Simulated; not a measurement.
# Relaxation around C on the O site in MgO

C on the O site in MgO, a crystal with space group Fm3̄m: neutral, in a supercell of 54 atoms. The atoms were relaxed with r²SCAN.

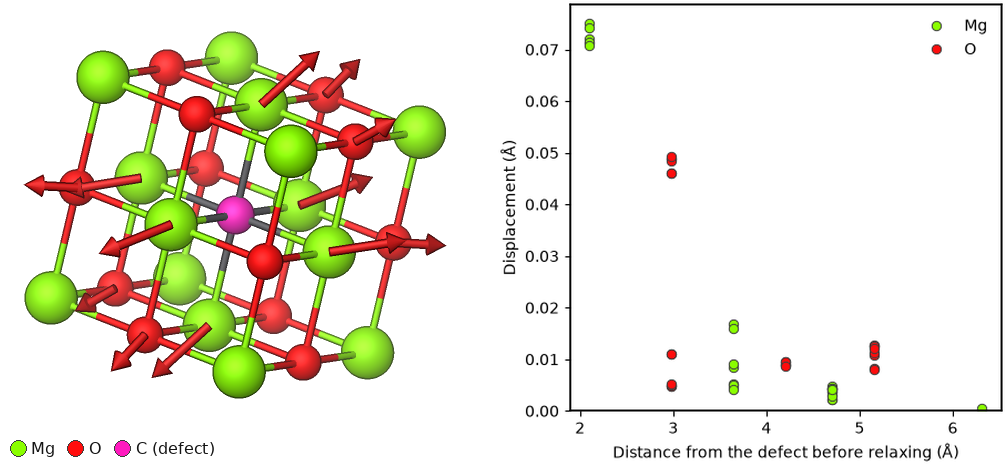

Left: the surroundings of the defect before relaxing, with arrows 20 times as long as the displacements. Right: how far each other atom moves.

The nearest neighbours of the C atom are six Mg. Their distance from it grows from 2.10 to 2.16 Å on average. The largest displacement of another atom is 0.07 Å; beyond 4.5 Å, half the shortest distance between a defect and its periodic image, no atom moves by more than 0.02 Å.

The run (relaxation of atoms, r2SCAN, Mg27CO26, 54 atoms, k-mesh 1×1×1, cutoff 500 eV) took 2.4 min on 4 threads of Arm Neoverse V1, shared host.
